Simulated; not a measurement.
# As on the Na site in NaAsF₆: how the atoms around it move

As on the Na site in NaAsF₆, a crystal with space group R3̄: charge state +1, in a supercell of 64 atoms whose total spin moment was set to 1 μB. The atoms were relaxed with PBEsol.

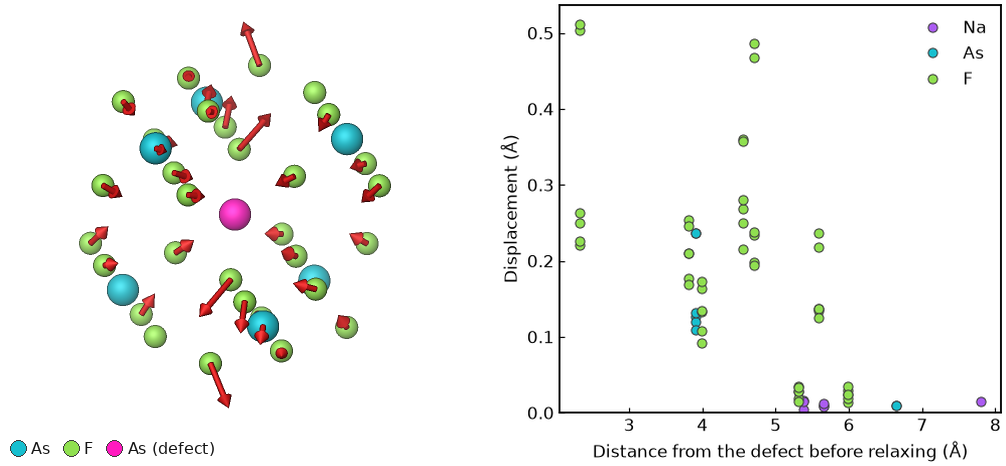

Left: the surroundings of the defect before relaxing, with arrows 3 times as long as the displacements. Right: how far each other atom moves.

The nearest neighbours of the As atom are six F. Some of them move toward it and others away: F from 2.32 Å to 2.07–2.77 Å. The largest displacement of another atom is 0.51 Å; beyond 5.4 Å, half the shortest distance between a defect and its periodic image, no atom moves by more than 0.24 Å.

The run (relaxation of atoms, PBEsol, spin-polarised, Na7As9F48, 64 atoms, charge +1, k-mesh 1×1×1, cutoff 420 eV) took 4 min on 4 threads of Arm Neoverse V2, shared host.
